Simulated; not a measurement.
## Electronic structure of CrN in real space

The calculation's input:

```
crystal:
  lattice:
    - [2.8926723085, 0.0, 0.0]
    - [0.0, 2.8926723085, 0.0]
    - [0.0, 0.0, 4.0787724607]
  atoms:
    - { symbol: Cr, position: [0.5, 0.0, 0.26988], spin: 3.0 }
    - { symbol: Cr, position: [0.0, 0.5, 0.73012], spin: 3.0 }
    - { symbol: "N", position: [0.0, 0.5, 0.234995] }
    - { symbol: "N", position: [0.5, 0.0, 0.765005] }
hamiltonian:
  xc: pbe
  pseudopotentials: { kind: paw }
magnetization:
  spin_polarized: true
kpoints:
  mp_grid: { grid: [9, 9, 7] }
scf:
  occupations: { method: fermi_dirac, width: 0.05 }
output:
  forces: true
  stress: true
  eigenvalues: true
  write_density: true
  write_potential: true
  elf: true
  volumetric_format: npy
```

Launched as:

```sh
dft run input.yaml --threads 2 --pin off --max-ram 5120MiB --backend cpu --events-out ev --progress --plain --runs-dir out
```

Below, planes, directions and counts refer to the conventional cell (a = 2.89 Å, b = 2.89 Å, c = 4.08 Å, α = 90.00°, β = 90.00°, γ = 90.00°).

Space group P4/nmm; a structure from a database of computed crystals, not necessarily the ambient phase; computed pressure about 6 GPa in this cell; the SCF solution may not be the lowest one; the program warned that another magnetic order may lie lower; spin-polarised.

All numbers below come from an electronic-structure code Kohn-Sham DFT of a periodic cell, PBE, built-in PAW.

In a PAW calculation such maps are meaningful between the atoms, not at the nuclei.

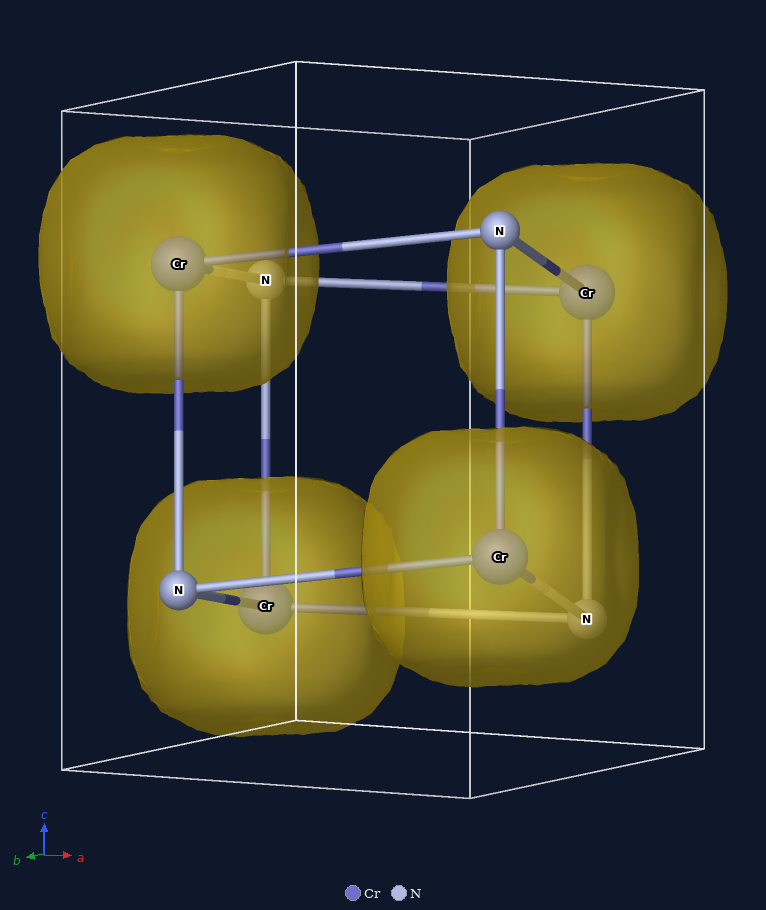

Figure 1. Isosurface of the spin density (up minus down) at +0.15 e/Å³ (yellow), seen at an oblique angle. Sticks mark near contacts.

Where is the spin, and how is it ordered?

The spin density sits on Cr: +1.8 μB (×2) in one cell of 4 atoms: parallel moments (a ferromagnetic arrangement) in this solution. The cell of the calculation (4 atoms) carries 4.1 μB of net spin moment.

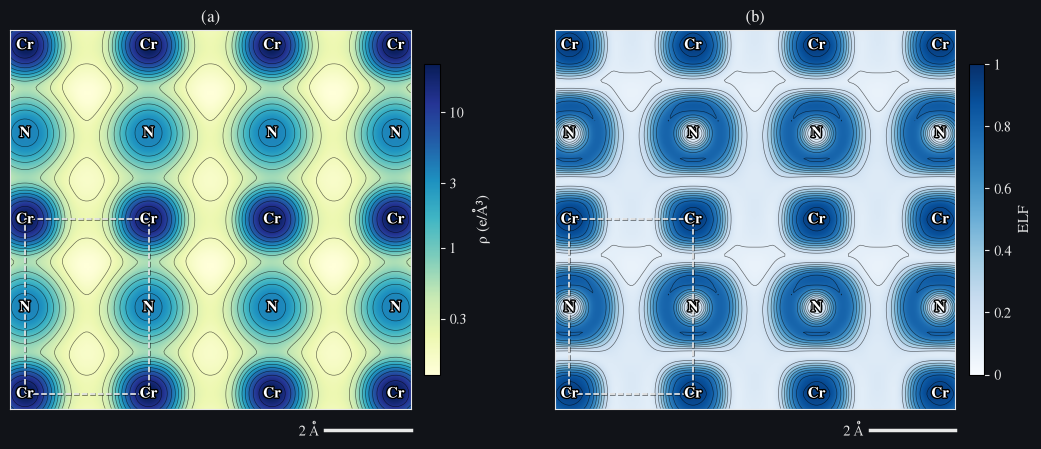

Figure 2. (a) valence pseudo-density; (b) ELF on the (100) plane of the conventional cell.

Interpret the plot.

The plane passes through Cr and N nuclei. Cr–N (2.02 Å): the density is about 0.62 e/Å³ at the midpoint; the ELF peaks at about 0.80 in the valence shell of N, 0.6 Å from its nucleus, and is about 0.20 at the midpoint (no shared electron pair shows on this line). Between the atoms the lowest density in this plane is 0.12 e/Å³. The features right at Cr lie inside the PAW spheres, where the map follows smoothed inner orbitals and isn't to be read closely.

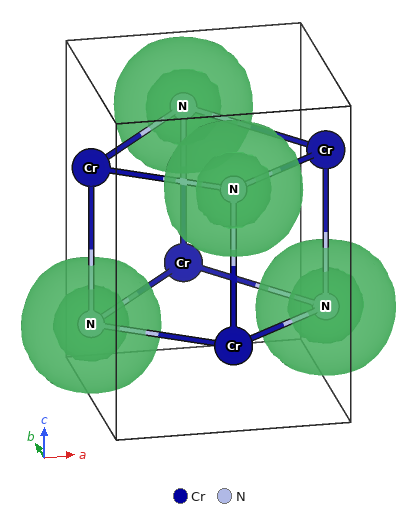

Figure 3. Isosurface of the ELF at 0.7 (green), seen at an oblique angle. Core shells and regions of very low density are left out. Sticks mark near contacts.

Identify the bonds, lone pairs and shells in this picture.

The ELF exceeds this value in two regions wrapped around N (the valence shell of each), counted in one cell of 4 atoms. Regions shared between cells count once.

Cost: the PBE single point behind this (4 atoms in its input) took 5.6 s of wall time on 2 threads of Arm Neoverse V1, with a peak memory of 0.4 GiB. The host was shared, and the program was a development build.
